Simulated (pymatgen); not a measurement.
# Diffraction lines of MgF₂

MgF₂ is tetragonal, space group P4₂/mnm (No. 136). The X-ray powder pattern was calculated from the crystal structure from 10° to 80° for Cu Kα₁ radiation (1.5406 Å) (kinematic theory, neutral, spherical atoms, B factors of 1.4 to 1.8 Å²). Lines under 1 % of the strongest are left out.

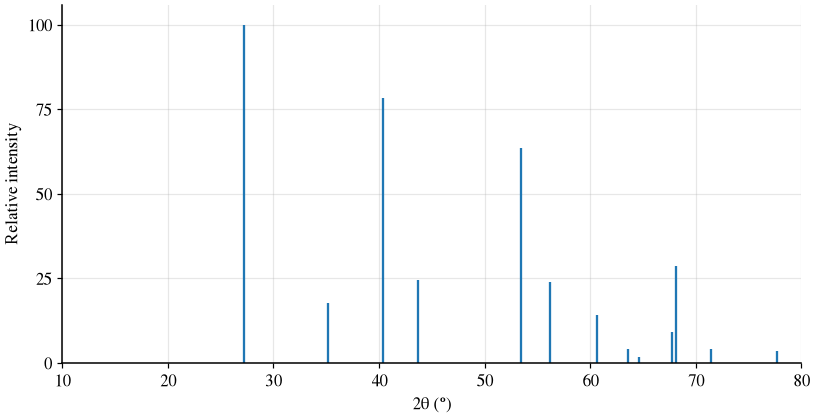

## Exercises

1. What d belongs to the highest line, at 2θ = 27.25°?
2. Where would the line at 40.39° stand with Cr Kα radiation (2.291 Å)?
3. (110) stands at 27.25° and (002) at 60.63°. What are a and c of this tetragonal cell?

## Answers

1. d = λ / (2 sin θ) = 1.5406 / (2 × sin 13.625°) = 3.270 Å; the planes are (110).
2. The spacing stays at 2.231 Å, so sin θ = 2.291 / (2 × 2.231) = 0.5134 and 2θ = 61.8°.
3. (110) gives a = d√(h² + k²) = 3.270 × 1.414 = 4.62 Å; (002) gives c = 2d = 2 × 1.526 = 3.05 Å.

Cost of the run (pymatgen, X-ray powder pattern, MgF2): 1.4 s of wall time on 1 thread of Arm Neoverse V1, shared host.
